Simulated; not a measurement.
# Na2Au: structure and electronic properties, part 2 of 3

The task, for Na2Au: find the equilibrium cell and compute bands, density of states and charges.

DFT r2SCAN, scalar-relativistic, plane waves, PAW. Earlier steps stand in the parts before.

**3. Relaxing cell and atoms**

Changes to input.yaml since step 2:

```diff
@@ -15,3 +15,3 @@
 kpoints:
-  mp_grid: { grid: [4, 4, 4] }
+  mp_grid: { grid: [8, 8, 8] }
 hamiltonian:
@@ -24 +24,10 @@
   eigenvalues: true
+  write_density: true
+  write_potential: true
+  elf: true
+  volumetric_format: npy
+relax:
+  adjacent_minimum: "off"
+  f_tol: 0.005
+  max_steps: 80
+  cell: { stress_tol: 0.05 }
```

On the command line:

```bash
> dft run input.yaml --threads 4 --pin off --max-ram 10240MiB --backend cpu --events-out ev --progress --plain --runs-dir out
```

What it wrote:

```text
Warning: RAYON_NUM_THREADS=4 ignored (pool sized by the plan → 4); use --threads N
Engine: dft, x86_64-unknown-linux-gnu
Pseudopotentials: kind: paw
Pseudopotential: Na, paw, valence charge 9, recommended cutoff 500 eV (meta_gga), Na.paw
Pseudopotential: Au, paw, valence charge 19, recommended cutoff 500 eV (meta_gga), Au.paw
Functional definition: r2SCAN
  parameter k0 = 0.174
  parameter k1 = 0.065
  parameter a1 = 4.9479
  exchange = r2scan_x(k0 = k0, k1 = k1, a1 = a1)
  correlation = r2scan_c
Crystal: 6 atoms, lattice volume = 151.888 Å³
Basis set: ecut = 500 eV, 3823 PW (Γ), exchange–correlation on 180×180×180 points (64 copies of the dense FFT grid, shifted against one another)
Bands: 45, of which v1, the nominal top of the filled ones, is band 37 counted from 1 (36 counted from 0)
Symmetry: 16 space group operations
Space group: I4/mcm (ITA 140), of the structure as read, at distance tolerance 5.3e-5 Å
k-points: 59 of 512
Non-local potential: Na, projectors of the file, l = 0: 3, l = 1: 2, l = 2: 1
Non-local potential: Au, projectors of the file, l = 0: 3, l = 1: 2, l = 2: 2, l = 3: 1
PAW form: soft (Blöchl's): semilocal exchange-correlation on the pseudo side does not see the compensation charge
PAW frozen core: Na, regenerated for the run's functional (the file was generated under x = pbe(κ = 0.804, μ = 0.2195149727645171), c = pbe(β = 0.06672455060314922))
PAW frozen core: Au, regenerated for the run's functional (the file was generated under x = pbe(κ = 0.804, μ = 0.2195149727645171), c = pbe(β = 0.06672455060314922))
PAW one-centre angular grid: Na, 302 points (default); XC on 339 of its mesh's 2595 points in the sphere
PAW one-centre angular grid: Au, 590 points (default); XC on 160 Gauss nodes
Initial density: superposition of atomic densities (neutral atoms: chi_scale 0, normalization atom), corrected by the library's trained network
Initial wavefunctions: pseudopotential atomic-orbital guess
Functional: x = r2scan, c = r2scan; τ floored in thin density (d = 2e-4 eV/Å³)
SCF iter   1: F=—  HF=-32283.090442 eV  |F-HF|=—  |Δ(HF+E_count)|=         —  Δρ=1.03e-2  dr2=2.32e-1  dr2_τ=3.08e-2  ethr=1.77e-3  ⟨swp⟩=7.9  Hψ=10262  notcnv=0  defer=16
preconditioner: auto → Kerker (q_TF=auto, 2.420 Å⁻¹)  [metal: Δε(μ)=0.007 eV  Ē_g=7.635 eV  σ=0.100 eV  W_gap=0.04  n_scr=38 (ndim 8)  ℏωp=15.4 eV  f_vac=0.000  D(μ)=2.47/eV (n_scr^D=16)]
SCF iter   2: F=—  HF=-32283.069202 eV  |F-HF|=—  |Δ(HF+E_count)|=   2.12e-2  Δρ=3.70e-3  dr2=5.01e-2  dr2_τ=4.36e-3  ethr=3.14e-4  ⟨swp⟩=2.6  Hψ=4785  notcnv=0  defer=143
SCF iter   3: F=—  HF=-32283.064656 eV  |F-HF|=—  |Δ(HF+E_count)|=   4.55e-3  Δρ=1.50e-3  dr2=9.14e-3  dr2_τ=2.71e-4  ethr=6.77e-5  ⟨swp⟩=2.7  Hψ=3794  notcnv=0  defer=143
SCF iter   4: F=—  HF=-32283.064523 eV  |F-HF|=—  |Δ(HF+E_count)|=   1.33e-4  Δρ=4.51e-4  dr2=6.09e-4  dr2_τ=1.01e-5  ethr=1.24e-5  ⟨swp⟩=2.1  Hψ=3062  notcnv=0  defer=143
SCF iter   5: F=—  HF=-32283.064652 eV  |F-HF|=—  |Δ(HF+E_count)|=   1.29e-4  Δρ=2.09e-4  dr2=6.61e-5  dr2_τ=5.57e-6  ethr=8.22e-7  ⟨swp⟩=2.0  Hψ=3294  notcnv=0  defer=143
SCF iter   6: F=—  HF=-32283.064635 eV  |F-HF|=—  |Δ(HF+E_count)|=   1.71e-5  Δρ=8.02e-5  dr2=1.78e-5  dr2_τ=4.25e-7  ethr=8.94e-8  ⟨swp⟩=2.0  Hψ=4028  notcnv=0  defer=143
SCF iter   7: F=—  HF=-32283.064638 eV  |F-HF|=—  |Δ(HF+E_count)|=   3.57e-6  Δρ=2.80e-5  dr2=2.93e-6  dr2_τ=6.53e-8  ethr=2.40e-8  ⟨swp⟩=2.1  Hψ=3165  notcnv=0  defer=143
SCF iter   8: F=—  HF=-32283.064640 eV  |F-HF|=—  |Δ(HF+E_count)|=   1.71e-6  Δρ=8.75e-6  dr2=2.60e-7  dr2_τ=5.33e-9  ethr=3.96e-9  ⟨swp⟩=2.3  Hψ=3917  notcnv=0  defer=143
SCF iter   9: F=-32283.064640 eV  HF=-32283.064640 eV  |F-HF|=9.58e-9  |Δ(HF+E_count)|=   4.39e-9  Δρ=2.73e-6  dr2=1.23e-8  dr2_τ=8.96e-10  ethr=1.35e-10  ⟨swp⟩=14.2  Hψ=18098  notcnv=0
SCF 1 converged in 9 iterations: F = -32283.064640 eV  dr2 = 1.23e-8
relax step   1: F+E_penalty+E_count = -32283.06463983 eV  Δ(F+E_penalty+E_count) = +0.000e0 eV  max|allowed force component| = 2.288e-1 eV/Å  Δτ_max = 0.0000 Å  P = -0.686 GPa  Ω = 151.888 Å³  (9 SCF iters, dr2 threshold 1.00e-7 eV, accepted)
Crystal: 6 atoms, lattice volume = 149.904 Å³
Basis set: ecut = 500 eV, 3807 PW (Γ), exchange–correlation on 180×180×180 points (64 copies of the dense FFT grid, shifted against one another)
Initial density: handed on by an earlier stage of this run
Initial wavefunctions: those handed on with the density
iter 1 solved again at ethr=1.34e-4 eV; its pass at ethr=3.10e-3 eV (dr2=9.91e-2 eV) is discarded
SCF iter   1: F=—  HF=-32283.010369 eV  |F-HF|=—  |Δ(HF+E_count)|=         —  Δρ=9.39e-3  dr2=1.00e-1  dr2_τ=5.04e-1  ethr=1.34e-4  ⟨swp⟩=1.3  Hψ=11821  notcnv=0
preconditioner: auto → Kerker (q_TF=auto, 2.425 Å⁻¹)  [metal: Δε(μ)=0.024 eV  Ē_g=7.534 eV  σ=0.100 eV  W_gap=0.13  n_scr=38 (ndim 8)  ℏωp=15.5 eV  f_vac=0.000  D(μ)=2.25/eV (n_scr^D=12)]
SCF iter   2: F=—  HF=-32283.174428 eV  |F-HF|=—  |Δ(HF+E_count)|=   1.64e-1  Δρ=5.70e-3  dr2=4.46e-2  dr2_τ=1.98e-3  ethr=1.34e-4  ⟨swp⟩=2.0  Hψ=4838  notcnv=0
SCF iter   3: F=—  HF=-32283.157966 eV  |F-HF|=—  |Δ(HF+E_count)|=   1.65e-2  Δρ=1.24e-3  dr2=2.77e-3  dr2_τ=3.41e-4  ethr=6.03e-5  ⟨swp⟩=2.0  Hψ=4308  notcnv=0
SCF iter   4: F=—  HF=-32283.158838 eV  |F-HF|=—  |Δ(HF+E_count)|=   8.72e-4  Δρ=7.13e-4  dr2=1.17e-3  dr2_τ=8.02e-5  ethr=3.75e-6  ⟨swp⟩=2.9  Hψ=4262  notcnv=0
SCF iter   5: F=—  HF=-32283.158760 eV  |F-HF|=—  |Δ(HF+E_count)|=   7.82e-5  Δρ=3.59e-4  dr2=5.73e-5  dr2_τ=2.73e-5  ethr=1.58e-6  ⟨swp⟩=2.9  Hψ=4315  notcnv=0
SCF iter   6: F=—  HF=-32283.158870 eV  |F-HF|=—  |Δ(HF+E_count)|=   1.11e-4  Δρ=1.36e-4  dr2=1.64e-5  dr2_τ=2.52e-6  ethr=7.74e-8  ⟨swp⟩=2.0  Hψ=4343  notcnv=0
SCF iter   7: F=—  HF=-32283.158897 eV  |F-HF|=—  |Δ(HF+E_count)|=   2.66e-5  Δρ=2.53e-5  dr2=1.32e-6  dr2_τ=1.13e-7  ethr=2.21e-8  ⟨swp⟩=2.0  Hψ=4363  notcnv=0
SCF iter   8: F=-32283.158898 eV  HF=-32283.158898 eV  |F-HF|=1.87e-7  |Δ(HF+E_count)|=   9.75e-7  Δρ=1.03e-5  dr2=1.63e-7  dr2_τ=1.47e-8  ethr=8.11e-10  ⟨swp⟩=10.4  Hψ=20718  notcnv=0
SCF 2 converged in 8 iterations: F = -32283.158898 eV  dr2 = 1.63e-7
  Residual-converged pass: ⟨swp⟩=1.0  Hψ=2892  notcnv=0  max |occ|·‖R‖ = 7.0e-9 eV (tolerance 1.0e-8 eV)  dr2=1.63e-7  dr2_τ=1.47e-8  dr2_onsite=2.55e-8  max |Δocc| = 3.8e-11
relax step   2: F+E_penalty+E_count = -32283.15889819 eV  Δ(F+E_penalty+E_count) = -9.426e-2 eV  max|allowed force component| = 1.035e-1 eV/Å  Δτ_max = 0.0841 Å  P = -0.250 GPa  Ω = 149.904 Å³  energy of the carried Pulay correction = +3.058e-4 eV  (8 SCF iters, dr2 threshold 6.00e-7 eV, accepted)
Crystal: 6 atoms, lattice volume = 148.543 Å³
Basis set: ecut = 500 eV, 3775 PW (Γ), exchange–correlation on 180×180×180 points (64 copies of the dense FFT grid, shifted against one another)
iter 1 solved again at ethr=8.67e-5 eV; its pass at ethr=3.10e-3 eV (dr2=6.42e-2 eV) is discarded
SCF iter   1: F=—  HF=-32282.986336 eV  |F-HF|=—  |Δ(HF+E_count)|=         —  Δρ=8.07e-3  dr2=6.46e-2  dr2_τ=4.03e-1  ethr=8.67e-5  ⟨swp⟩=1.4  Hψ=12062  notcnv=0
preconditioner: auto → Kerker (q_TF=auto, 2.429 Å⁻¹)  [metal: Δε(μ)=0.041 eV  Ē_g=7.615 eV  σ=0.100 eV  W_gap=0.23  n_scr=34 (ndim 8)  ℏωp=15.5 eV  f_vac=0.000  D(μ)=1.68/eV (n_scr^D=12)]
SCF iter   2: F=—  HF=-32283.199668 eV  |F-HF|=—  |Δ(HF+E_count)|=   2.13e-1  Δρ=4.99e-3  dr2=2.93e-2  dr2_τ=1.61e-3  ethr=8.67e-5  ⟨swp⟩=2.0  Hψ=4838  notcnv=0
SCF iter   3: F=—  HF=-32283.187948 eV  |F-HF|=—  |Δ(HF+E_count)|=   1.17e-2  Δρ=1.14e-3  dr2=1.88e-3  dr2_τ=2.87e-4  ethr=3.96e-5  ⟨swp⟩=2.0  Hψ=4171  notcnv=0
SCF iter   4: F=—  HF=-32283.188849 eV  |F-HF|=—  |Δ(HF+E_count)|=   9.01e-4  Δρ=6.15e-4  dr2=8.45e-4  dr2_τ=6.12e-5  ethr=2.54e-6  ⟨swp⟩=2.9  Hψ=4236  notcnv=0
SCF iter   5: F=—  HF=-32283.188826 eV  |F-HF|=—  |Δ(HF+E_count)|=   2.29e-5  Δρ=3.07e-4  dr2=7.47e-5  dr2_τ=1.79e-5  ethr=1.14e-6  ⟨swp⟩=2.8  Hψ=4278  notcnv=0
SCF iter   6: F=—  HF=-32283.188861 eV  |F-HF|=—  |Δ(HF+E_count)|=   3.50e-5  Δρ=1.36e-4  dr2=1.89e-5  dr2_τ=2.65e-6  ethr=1.01e-7  ⟨swp⟩=2.0  Hψ=4044  notcnv=0
SCF iter   7: F=—  HF=-32283.188884 eV  |F-HF|=—  |Δ(HF+E_count)|=   2.23e-5  Δρ=2.76e-5  dr2=1.29e-6  dr2_τ=1.91e-7  ethr=2.56e-8  ⟨swp⟩=2.0  Hψ=4359  notcnv=0
SCF iter   8: F=-32283.188885 eV  HF=-32283.188884 eV  |F-HF|=1.38e-7  |Δ(HF+E_count)|=   8.59e-7  Δρ=1.13e-5  dr2=2.31e-7  dr2_τ=3.51e-8  ethr=8.11e-10  ⟨swp⟩=10.6  Hψ=20824  notcnv=0
SCF 3 converged in 8 iterations: F = -32283.188885 eV  dr2 = 2.31e-7
relax step   3: F+E_penalty+E_count = -32283.18888458 eV  Δ(F+E_penalty+E_count) = -2.999e-2 eV  max|allowed force component| = 1.131e-2 eV/Å  Δτ_max = 0.0740 Å  P = +0.082 GPa  Ω = 148.543 Å³  energy of the carried Pulay correction = +5.180e-4 eV  (8 SCF iters, dr2 threshold 6.00e-7 eV, accepted)
[... 12 lines left out ...]
relax step   4: F+E_penalty+E_count = -32283.18946525 eV  Δ(F+E_penalty+E_count) = -5.807e-4 eV  max|allowed force component| = 4.066e-3 eV/Å  Δτ_max = 0.0083 Å  P = -0.005 GPa  Ω = 149.227 Å³  energy of the carried Pulay correction = +4.112e-4 eV  (7 SCF iters, dr2 threshold 4.61e-8 eV, accepted)
Initial wavefunctions: pseudopotential atomic-orbital guess (no wavefunctions were taken with the density)
iter 1 solved again at ethr=7.19e-8 eV; its pass at ethr=3.10e-3 eV (dr2=5.32e-5 eV) is discarded
SCF iter   1: F=—  HF=-32283.179992 eV  |F-HF|=—  |Δ(HF+E_count)|=         —  Δρ=5.09e-4  dr2=1.87e-5  dr2_τ=2.87e-6  ethr=7.19e-8  ⟨swp⟩=3.4  Hψ=16425  notcnv=0
preconditioner: auto → Kerker (q_TF=auto, 2.427 Å⁻¹)  [metal: Δε(μ)=0.048 eV  Ē_g=7.562 eV  σ=0.100 eV  W_gap=0.26  n_scr=34 (ndim 8)  ℏωp=15.5 eV  f_vac=0.000  D(μ)=1.59/eV (n_scr^D=4)]
SCF iter   2: F=—  HF=-32283.187147 eV  |F-HF|=—  |Δ(HF+E_count)|=   7.16e-3  Δρ=2.56e-4  dr2=2.04e-6  dr2_τ=5.10e-5  ethr=2.52e-8  ⟨swp⟩=2.9  Hψ=4434  notcnv=0
SCF iter   3: F=—  HF=-32283.189145 eV  |F-HF|=—  |Δ(HF+E_count)|=   2.00e-3  Δρ=5.48e-5  dr2=1.99e-7  dr2_τ=2.28e-6  ethr=2.76e-9  ⟨swp⟩=2.9  Hψ=4599  notcnv=0
SCF iter   4: F=—  HF=-32283.189201 eV  |F-HF|=—  |Δ(HF+E_count)|=   5.64e-5  Δρ=8.32e-6  dr2=1.27e-7  dr2_τ=3.13e-8  ethr=2.68e-10  ⟨swp⟩=2.0  Hψ=4559  notcnv=0
SCF iter   5: F=—  HF=-32283.189202 eV  |F-HF|=—  |Δ(HF+E_count)|=   7.78e-7  Δρ=3.66e-6  dr2=7.26e-8  dr2_τ=9.13e-10  ethr=1.72e-10  ⟨swp⟩=2.0  Hψ=3431  notcnv=0
SCF iter   6: F=—  HF=-32283.189202 eV  |F-HF|=—  |Δ(HF+E_count)|=   1.19e-8  Δρ=2.29e-6  dr2=2.67e-8  dr2_τ=2.03e-10  ethr=9.82e-11  ⟨swp⟩=2.0  Hψ=3318  notcnv=0
SCF iter   7: F=—  HF=-32283.189202 eV  |F-HF|=—  |Δ(HF+E_count)|=   1.00e-9  Δρ=1.14e-6  dr2=5.18e-9  dr2_τ=1.33e-11  ethr=3.60e-11  ⟨swp⟩=2.0  Hψ=3263  notcnv=0
SCF iter   8: F=—  HF=-32283.189202 eV  |F-HF|=—  |Δ(HF+E_count)|=   1.60e-9  Δρ=6.65e-7  dr2=2.18e-9  dr2_τ=5.45e-12  ethr=7.01e-12  ⟨swp⟩=2.0  Hψ=3365  notcnv=0
SCF iter   9: F=-32283.189202 eV  HF=-32283.189202 eV  |F-HF|=5.46e-11  |Δ(HF+E_count)|=  1.82e-11  Δρ=1.40e-7  dr2=3.95e-11  dr2_τ=1.60e-12  ethr=1.00e-12  ⟨swp⟩=4.8  Hψ=13111  notcnv=0
SCF 5 converged in 9 iterations: F = -32283.189202 eV  dr2 = 3.95e-11
relax step   5: F+E_penalty+E_count = -32283.18920213 eV  Δ(F+E_penalty+E_count) = +2.631e-4 eV  max|allowed force component| = 4.009e-3 eV/Å  Δτ_max = 0.0000 Å  P = -0.007 GPa  Ω = 149.227 Å³  stress off target by 3.80e-2 GPa  SCF on the basis re-selected at this cell (its energy is not comparable with the rows above)  (9 SCF iters)
basis re-selected at this cell: Δ(F+E_penalty+E_count) = +2.631e-4 eV, ΔP = -0.002 GPa vs the last step (what re-selecting the basis moved, of the pressure what is left beyond the Pulay correction that the steps carried, after the strain that the cell walked since its last selection, with what the two solves' SCF thresholds leave and, on support functions, any second-order correction that the steps lacked; it is no measure of the basis error at this ecutwfc). This SCF's stress stands 3.80e-2 GPa from its target on what of the cell is left free (relax.cell.stress_tol is 5.00e-2 GPa) and its largest allowed force component is 4.01e-3 eV/Å (relax.f_tol is 5.00e-3 eV/Å): within both
SCF converged after 9 iterations
Free energy (F): -32283.189202 eV
Harris-Foulkes:  -32283.189202 eV  (|F-HF|=5.46e-11)
Internal energy: -32283.181318 eV  (E = F + TS)
E sigma→0 (E₀):  -32283.185260 eV
Entropy (-TS):   -0.007884 eV (-1.314 meV/atom)
Fermi energy:    6.736942 eV
--- Per-component energies (eV) ---
  E_band       = -1790.431291
  E_kinetic    = 1695.555784
  E_local      = -11513.221420  (includes V_loc(G=0)·N_el)
  E_nonlocal   = 611.321299
  E_hartree    = 4575.072471
  E_xc         = -582.816877
  E_vxc        = -836.322900  (∫ρ·V_xc dr)
  E_paw        = -20531.805876  (= ΣΔE_a)
  E_vpaw       = -961.273556  (= ΣTr[D̂ρ^β])
  E_aug_tail   = 0.001449  (compensation charges beyond the density's cutoff)
  E_vtau       = 63.362694  (kinetic-family band-sum trace: ∫τ·v_τ [+ j·A + Jᵃ·Aᵃ] dr)
  E_ewald      = -6536.830431
  E_core_change = -0.457717  (= ΣΔE_core)
  E_smearing   = -0.007884  (= −TS)
  E_closure    = 0.000000  (closes the sum)
  Σ components = -32283.189202   (vs F -32283.189202, Δ=0.00e0)
--- Forces (eV/Å), atoms counted from 1 ---
  atom   1  Na     0.00400915     0.00400915     0.00000000
  atom   2  Na    -0.00400915     0.00400915    -0.00000000
  atom   3  Na    -0.00400915    -0.00400915    -0.00000000
  atom   4  Na     0.00400915    -0.00400915     0.00000000
  atom   5  Au     0.00000000    -0.00000000    -0.00000000
  atom   6  Au     0.00000000     0.00000000     0.00000000
  max |Σ_I F_I| component: 1.04e-17 eV/Å
--- Stress (GPa, compression-positive) ---
        0.008395      -0.000000      -0.000000
       -0.000000       0.008395       0.000000
       -0.000000       0.000000      -0.038020
  P = ⅓ Tr σ = -0.0071 GPa (-0.071 kbar)
--- Band table (eV; the first three rows and the last of 59) ---
  k-point 0: bands = ["-100.9392", "-100.9327", "-51.8607", "-51.7766", "-51.7766", "-51.7619", "-51.7619", "-51.6958", "-48.3469", "-48.3449", "-48.3411", "-48.3411", "-18.8150", "-18.8150", "-18.8069", "-18.8009", "-18.7792", "-18.7792", "-18.7682", "-18.7534", "-18.7256", "-18.7256", "-18.7199", "-18.7137", "0.0095", "1.4716", "1.5478", "1.5478", "2.1056", "2.3348", "2.6529", "2.6890", "3.1987", "3.5599", "3.5599", "7.5408", "7.5872", "7.5872", "8.0763", "8.6219", "9.5830", "9.5830", "10.2108", "10.8038", "12.3892"]
  k-point 1: bands = ["-100.9392", "-100.9327", "-51.8608", "-51.7766", "-51.7766", "-51.7619", "-51.7619", "-51.6958", "-48.3468", "-48.3450", "-48.3412", "-48.3411", "-18.8155", "-18.8152", "-18.8059", "-18.8012", "-18.7796", "-18.7791", "-18.7674", "-18.7538", "-18.7263", "-18.7259", "-18.7196", "-18.7140", "0.0391", "1.5197", "1.5454", "1.5586", "2.1197", "2.3230", "2.6580", "2.6806", "3.1782", "3.5599", "3.5600", "6.4737", "7.6633", "8.0067", "8.4551", "8.4850", "9.2995", "9.9385", "10.4256", "11.2509", "12.0911"]
  k-point 2: bands = ["-100.9392", "-100.9327", "-51.8608", "-51.7766", "-51.7766", "-51.7619", "-51.7619", "-51.6958", "-48.3465", "-48.3450", "-48.3414", "-48.3411", "-18.8166", "-18.8155", "-18.8044", "-18.8005", "-18.7811", "-18.7787", "-18.7651", "-18.7549", "-18.7278", "-18.7266", "-18.7188", "-18.7146", "0.1085", "1.5396", "1.5849", "1.6557", "2.1696", "2.2951", "2.6582", "2.6703", "3.1329", "3.5599", "3.5601", "5.4202", "7.7593", "7.9578", "8.3047", "8.8930", "9.0291", "10.7383", "10.7520", "11.6551", "11.9487"]
  k-point 58: bands = ["-100.9392", "-100.9327", "-51.8608", "-51.7767", "-51.7767", "-51.7618", "-51.7618", "-51.6958", "-48.3452", "-48.3452", "-48.3418", "-48.3416", "-18.8285", "-18.8067", "-18.8041", "-18.7889", "-18.7889", "-18.7807", "-18.7592", "-18.7592", "-18.7417", "-18.7187", "-18.7187", "-18.7147", "0.3014", "1.6127", "1.6127", "2.0961", "2.3478", "2.5183", "2.5838", "2.7087", "2.8920", "3.5600", "3.5600", "5.4573", "5.4573", "6.6938", "6.9232", "7.5762", "11.6643", "11.6643", "12.3483", "12.4394", "14.2666"]
--- Relaxed structure (4 steps of the walk, 4 accepted, 1 SCFs on fresh bases) ---
  F+E_penalty+E_count = -32283.18920213 eV   max|allowed force component| = 4.009e-3 eV/Å   (the final SCF, on the basis selected at the relaxed cell)
  cell:  # Å, volume = 149.2267 Å³
    - [-3.638481734099344, 3.638481734099344, 2.8180335934463505]
    - [3.638481734099344, -3.638481734099344, 2.8180335934463505]
    - [3.638481734099344, 3.638481734099344, -2.8180335934463505]
  atoms:
    - { symbol: Na, position: [0.6738623450290444, 0.1738623450290444, 0.8477246900580886] }
    - { symbol: Na, position: [0.17386234502904432, 0.3261376549709557, 0.5] }
    - { symbol: Na, position: [0.32613765497095565, 0.8261376549709557, 0.15227530994191135] }
    - { symbol: Na, position: [0.8261376549709558, 0.6738623450290444, 0.5] }
    - { symbol: Au, position: [0.25, 0.25, -7.796159615193955e-19] }
    - { symbol: Au, position: [0.75, 0.75, -7.796159615193956e-19] }
```

Wall time 2.3 min (4 threads of Intel Xeon at 2.50GHz (Skylake/Cascade Lake), shared host); peak memory 1.2 GiB.

Step by step:

```
step  E - E(step 1) (eV/cell)  largest force component (eV/Å)  pressure (GPa)  volume (Å³)
   1                   0.0000                          0.2288           -0.69       151.89
   2                  -0.0943                          0.1035           -0.25       149.90
   3                  -0.1242                          0.0113            0.08       148.54
   4                  -0.1248                          0.0041            0.00       149.23
   5                  -0.1246                          0.0040           -0.01       149.23
```

Step 1 is the start. Step 5 repeats the geometry before it on a plane-wave basis chosen anew for that cell, so its energy need not be comparable with the rows above.

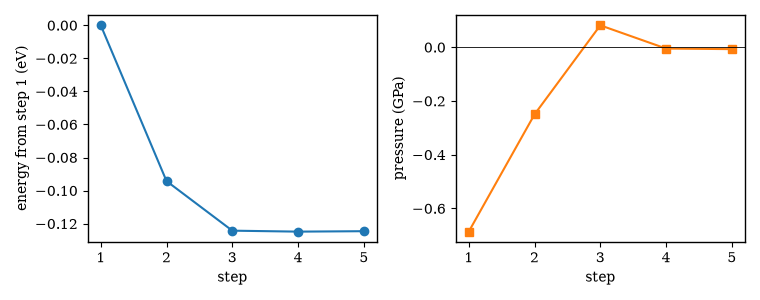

Energy and pressure along the relaxation.

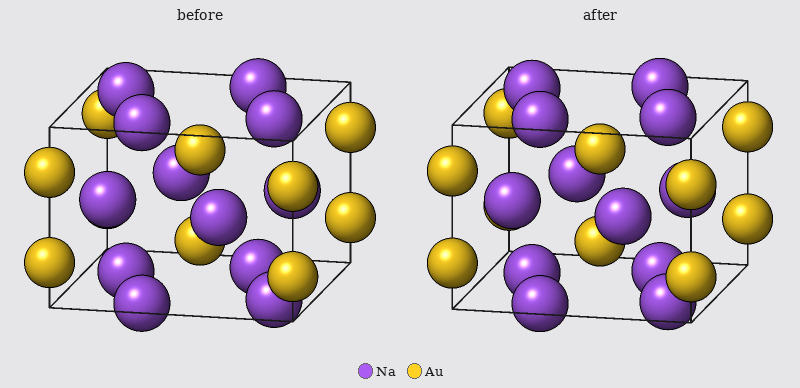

Before and after, at one scale.

Lengths and angles in the start's conventional setting:

|  | before | after | change |
| --- | --- | --- | --- |
| a (Å) | 7.417 | 7.277 | -1.9 % |
| b (Å) | 7.417 | 7.277 | -1.9 % |
| c (Å) | 5.522 | 5.636 | +2.1 % |
| volume (Å³/atom) | 25.31 | 24.87 | -1.8 % |
| shortest distance (Å) | 2.761 | 2.818 | +2.1 % |
| space group (0.01 Å) | I4/mcm | I4/mcm | same |

The run keeps the 16 symmetry operations of the start, so it could not have lowered the symmetry.

The maps below are laid out on this run's own conventional cell (a, b, c = 7.277, 7.277, 5.636 Å).

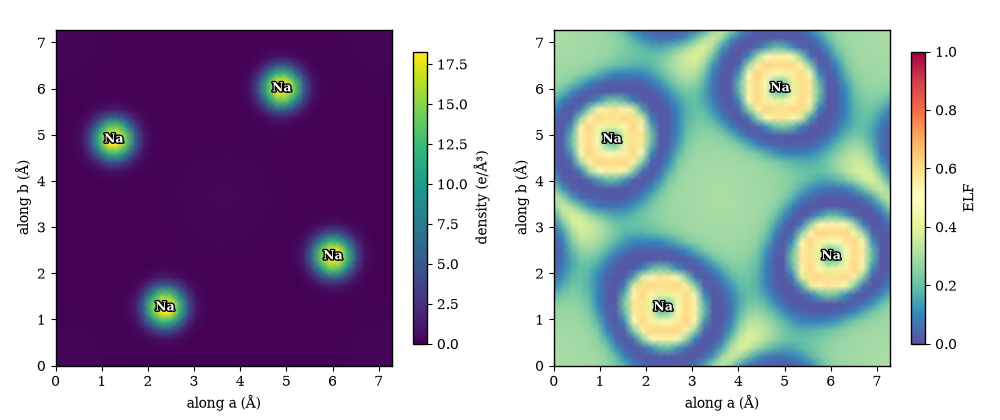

Density (left) and ELF (right) in a lattice plane of the grid's cell (edges 7.28 and 7.28 Å, at 0.000 of the third edge), which holds Na. Only atoms in the plane are labelled. Both are smooth fields of the valence electrons: close to the nuclei they are not physical.

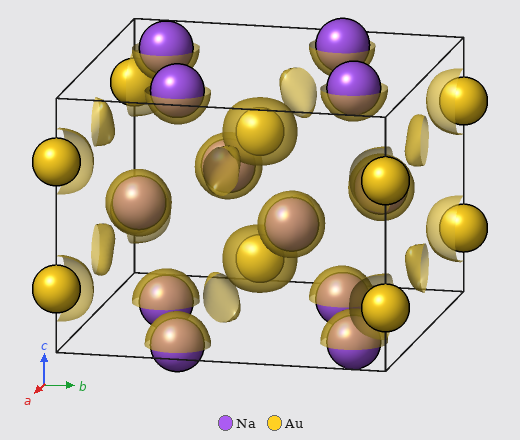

Surface of ELF = 0.48, drawn in one cell.

Maxima of ELF outside the ion cores: 0.54 between the atoms, 2.3 Å from Na.

[end of part 2 of 3]
